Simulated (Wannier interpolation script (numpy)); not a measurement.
# How TlBiSe₂ turns charge current into spin current

TlBiSe₂ in the trigonal space group R3̄m; a = 4.282 Å and c = 22.755 Å. The run is a PBE calculation with spin–orbit coupling in the unnamed code; Wannier functions (3 × 3 × 3 k-points) carry it to the 48 × 48 × 48 points of the sum, with Fermi occupations at 300 K. In σ^z_xy the upper letter is the direction of the spin, the lower ones those of current and field. The unit, (ħ/e) S/cm, gives half the numbers of ħ/2e. Here x lies along a and z along c. The zero of the axis lies in the band gap.

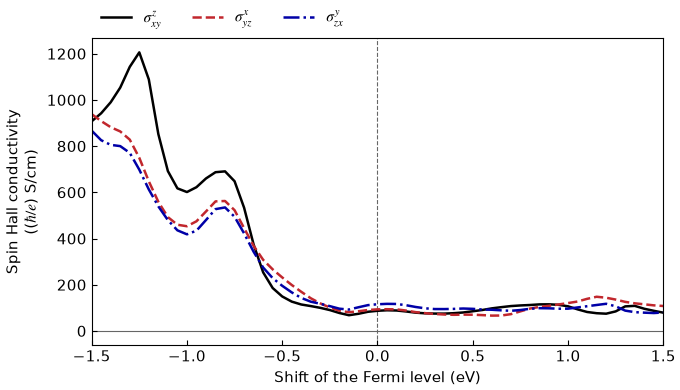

With the Fermi level in the gap the component σ^z_xy is 87 (ħ/e) S/cm, a value that isn't quantised. σ^z_xy keeps its sign over the range shown. σ^z_xy lies farthest from zero at −1.25 eV, with 1210 (ħ/e) S/cm. Quantum ESPRESSO, with its own potentials, gives 149 (ħ/e) S/cm for the same cell (σ^z_xy), so the digits say more than the method can. Small kinks in the curve can come from the finite mesh. The other components shown are σ^x_yz = 93 and σ^y_zx = 115 (ħ/e) S/cm at the Fermi level. Moving along the axis means filling or emptying the same bands, so it only hints at what an alloy would do. Only the intrinsic part is computed, which comes from the bands of the perfect crystal; scattering at impurities adds to it in experiment.

Run time: 38 s on 4 threads of Intel Xeon 6975P-C (Granite Rapids), shared host (Wannier interpolation script, sums over meshes up to 48×48×48, PBE, spin-orbit, TlBiSe2, 4 atoms, k-mesh 3×3×3, cutoff 420 eV). The earlier runs whose files it reads are not counted.
